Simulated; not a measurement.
# Br on the F site in LiF: how the atoms around it move

Br on the F site in LiF, a crystal with space group Fm3̄m: charge state −1, in a supercell of 54 atoms whose total spin moment was set to 1 μB. The atoms were relaxed with PBEsol.

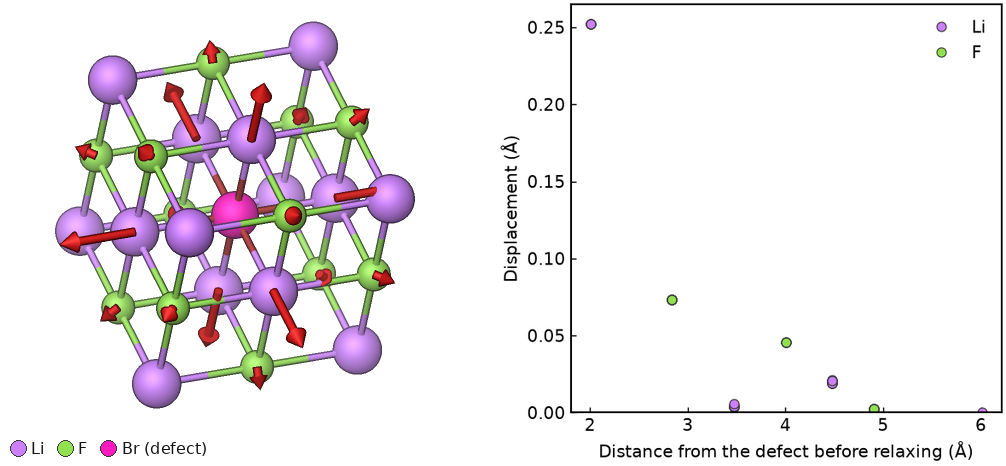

Left: the surroundings of the defect before relaxing, with arrows 6 times as long as the displacements. Right: how far each other atom moves.

The nearest neighbours of the Br atom are six Li. Their distance from it grows from 2.00 to 2.26 Å on average. The largest displacement of another atom is 0.25 Å; beyond 4.2 Å, half the shortest distance between a defect and its periodic image, no atom moves by more than 0.03 Å.

The run (relaxation of atoms, PBEsol, spin-polarised, Li27BrF26, 54 atoms, charge -1, k-mesh 1×1×1, cutoff 420 eV) took 37 s on 4 threads of Arm Neoverse V1, shared host.
